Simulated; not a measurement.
**C2H4N2O: trial inputs and their diagnosis**

3 inputs were typed for C2H4N2O. Each is run as it stands; the log then has to tell whether the result can be used.

Computed with an electronic-structure code, Gaussian basis. Level: the settings change from run to run.

### 1 The relaxed structure

An earlier PBE0-D4 in a triple-zeta def2 set relaxation fixed the geometry.

SMILES `N#COCN`, 9 atoms, charge 0, spin multiplicity 1.

Atoms are counted from 1 here; the program's logs count them from 0.

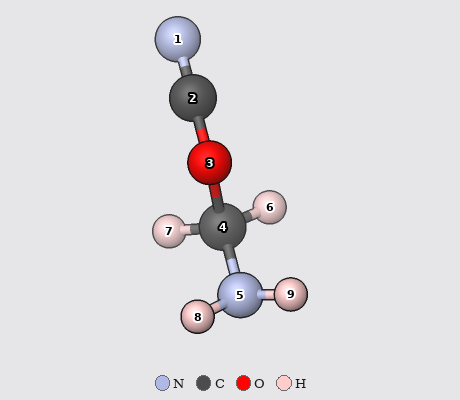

The geometry (nitrogen light blue, carbon dark grey, oxygen red, hydrogen pink); atoms are numbered from 1 in the order of the file.

As a file:

```
atom     x (Å)     y (Å)     z (Å)
  N1  -2.51991  -0.88612   1.43668
  C2  -1.76427  -0.28834   0.79729
  O3  -0.93397   0.37659   0.08967
  C4   0.43895  -0.24512  -0.00197
  N5   1.28208   0.52716  -0.78131
  H6   0.28195  -1.23432  -0.43194
  H7   0.79299  -0.32078   1.02613
  H8   1.49247   1.43646  -0.39904
  H9   1.01810   0.58819  -1.75281
```

### 2 Attempt 1

Input file in.yaml:

```yaml
crystal:
  periodic: [false, false, false]
  atoms:
    - {symbol: Xx, position_ang: [-2.519911, -0.886124, 1.436677]}
    - {symbol: C, position_ang: [-1.764267, -0.288344, 0.797293]}
    - {symbol: O, position_ang: [-0.933966, 0.376586, 0.089669]}
    - {symbol: C, position_ang: [0.438953, -0.245118, -0.001970]}
    - {symbol: N, position_ang: [1.282085, 0.527155, -0.781311]}
    - {symbol: H, position_ang: [0.281947, -1.234324, -0.431942]}
    - {symbol: H, position_ang: [0.792985, -0.320776, 1.026130]}
    - {symbol: H, position_ang: [1.492471, 1.436457, -0.399039]}
    - {symbol: H, position_ang: [1.018104, 0.588188, -1.752808]}
basis:
  gaussian: {orbitals: def2-mTZVPP}
hamiltonian: {xc: {name: wB97}}
scf: {lower_state_search: full}
output: {forces: true}
```

On the command line:

```
$ dft run in.yaml --threads 2 --pin off --events-out ev --progress --plain --max-ram 4352MiB
```

Log:

```text
Error: YAML parse error: error: line 4 column 16: `Xx` is not an element symbol (H … Og, case-exact)
 --> <input>:4:16
  |
2 |   periodic: [false, false, false]
3 |   atoms:
4 |     - {symbol: Xx, position_ang: [-2.519911, -0.886124, 1.436677]}
  |                ^ `Xx` is not an element symbol (H … Og, case-exact)
5 |     - {symbol: C, position_ang: [-1.764267, -0.288344, 0.797293]}
6 |     - {symbol: O, position_ang: [-0.933966, 0.376586, 0.089669]}
  |
```

It took 0.05 s on 2 threads of AMD EPYC, shared host.

Diagnosis: The program refused the input. An element symbol is wrong. Fix: correct the symbol.

### 3 Attempt 2

Input file in.yaml:

```yaml
crystal:
  periodic: [false, false, false]
  atoms:
    - {symbol: N, position_ang: [-2.519911, -0.886124, 1.436677]}
    - {symbol: C, position_ang: [-1.764267, -0.288344, 0.797293]}
    - {symbol: O, position_ang: [-0.933966, 0.376586, 0.089669]}
    - {symbol: C, position_ang: [0.438953, -0.245118, -0.001970]}
    - {symbol: N, position_ang: [1.282085, 0.527155, -0.781311]}
    - {symbol: H, position_ang: [0.281947, -1.234324, -0.431942]}
    - {symbol: H, position_ang: [0.792985, -0.320776, 1.026130]}
    - {symbol: H, position_ang: [1.492471, 1.436457, -0.399039]}
    - {symbol: H, position_ang: [1.018104, 0.588188, -1.752808]}
basis:
  gaussian: {orbitals: "6-31G*"}
magnetization: {spin_polarized: true, initial_magnetization: 1}
hamiltonian: {xc: {name: HF}}
correlation: {method: rpa, electrons: all}
```

Same command.

Log:

```text
Error: a molecule whose nuclei and cores have a total charge of 38 cannot have a net charge of 0 together with 1 unpaired electrons
```

Wall time 0.05 s (2 threads of AMD EPYC, shared host).

Diagnosis: The program refused the input. The number of unpaired electrons doesn't fit the electron count. To mend it, make charge and initial_magnetization agree: an even electron count takes an even number of unpaired electrons.

### 4 Attempt 3

Input file in.yaml:

```yaml
crystal:
  periodic: [false, false, false]
  atoms:
    - {symbol: N, position_ang: [-2.433640, -0.810705, 1.467119]}
    - {symbol: C, position_ang: [-1.647015, -0.096546, 0.824099]}
    - {symbol: O, position_ang: [-0.839357, 0.384317, 0.109083]}
    - {symbol: C, position_ang: [0.439802, -0.242971, -0.082002]}
    - {symbol: N, position_ang: [1.293837, 0.432965, -0.759053]}
    - {symbol: H, position_ang: [0.405459, -1.308843, -0.335699]}
    - {symbol: H, position_ang: [0.719293, -0.298460, 1.029886]}
    - {symbol: H, position_ang: [1.268876, 1.435287, -0.392553]}
    - {symbol: H, position_ang: [1.041443, 0.591847, -1.763237]}
basis:
  gaussian: {orbitals: aug-pcseg-2, fitting: {mean_field: cc-pVTZ-jkfit}}
magnetization: {spin_polarized: true, initial_magnetization: 10}
hamiltonian: {xc: {name: wB97M-V}, pseudopotentials: {relativity: none}}
```

The command is unchanged.

Log:

```text
Functional definition: wB97M-V
  name "wB97M-V"
  cite "Mardirossian & Head-Gordon, J. Chem. Phys. 144, 214110 (2016) doi:10.1063/1.4952647"
  cite "Becke, J. Chem. Phys. 107, 8554 (1997) doi:10.1063/1.475007"
  cite "Vydrov & Van Voorhis, J. Chem. Phys. 133, 244103 (2010) doi:10.1063/1.3521275"
  # Of w^i u^j: cxij and so on, Table III.
  parameter omega = 0.3/bohr
  parameter cx = 0.15
  parameter cx01 = 1.007
  parameter cx10 = 0.259
  parameter css00 = 0.443
  parameter css04 = -1.437
  parameter css10 = -4.535
  parameter css20 = -3.390
  parameter css43 = 4.278
  parameter cos00 = 1.000
  parameter cos10 = 1.358
  parameter cos20 = 2.924
  parameter cos21 = -8.812
  parameter cos60 = -1.390
  parameter cos61 = 9.142
  parameter b = 6.0
  parameter c = 0.01
  gx(w, u) = 1 - cx + cx01*u + cx10*w
  gss(w, u) = css00 + css04*u^4 + css10*w + css20*w^2 + css43*w^4*u^3
  gos(w, u) = cos00 + cos10*w + (cos20 + cos21*u)*w^2 + (cos60 + cos61*u)*w^6
  exchange = spin_sum(e_x_unif_sr(omega)*gx(b97_w, b97_u_x)) + cx*exact_x_sr(omega) + exact_x_lr(omega)
  correlation = spin_sum(e_c_pw_mod_same_spin*gss(b97_w, b97_u_same))
      + integral(e_c_pw_mod_opposite_spin*gos(b97_w_opposite, b97_u_opposite)) + vv10(b, c)
515 factors; integrals over basis functions are off by at most 7.8e-1 eV
515 factors; integrals over basis functions are off by at most 6.0e-3 eV
mean field evaluation 1: about -7120.9234 eV, gradient 2.9e1 eV
mean field evaluation 2: about -7119.8778 eV, gradient 3.7e1 eV
mean field evaluation 4: about -7126.0197 eV, gradient 3.4e0 eV
mean field evaluation 8: about -7126.4361 eV, gradient 5.0e-1 eV
mean field evaluation 16: about -7126.5328 eV, gradient 1.5e-1 eV
mean field evaluation 32: about -7126.5403 eV, gradient 6.0e-4 eV
Error: SIGTERM received: run cancelled behind 39 evaluations of the mean field
```

Run time: 93 s. Hardware: 2 threads of AMD EPYC, shared host.

Diagnosis: The run hit its time limit. The spin is set far too high for this molecule. Its coordinates are also moved off the relaxed structure. It asks for 10 unpaired electrons; the ground state has 0. Cure: set initial_magnetization back to that of the ground state.

### 5 Summary

```
attempt                level    ended                                                            cause    time
      1     wB97/def2-mTZVPP  refused                                       an element symbol is wrong  0.05 s
      2           RPA/6-31G*  refused  the number of unpaired electrons doesn't fit the electron count  0.05 s
      3  wB97M-V/aug-pcseg-2  timeout                   the spin is set far too high for this molecule    93 s
```

2 refused, 1 timeout. A refusal costs next to no computing time.
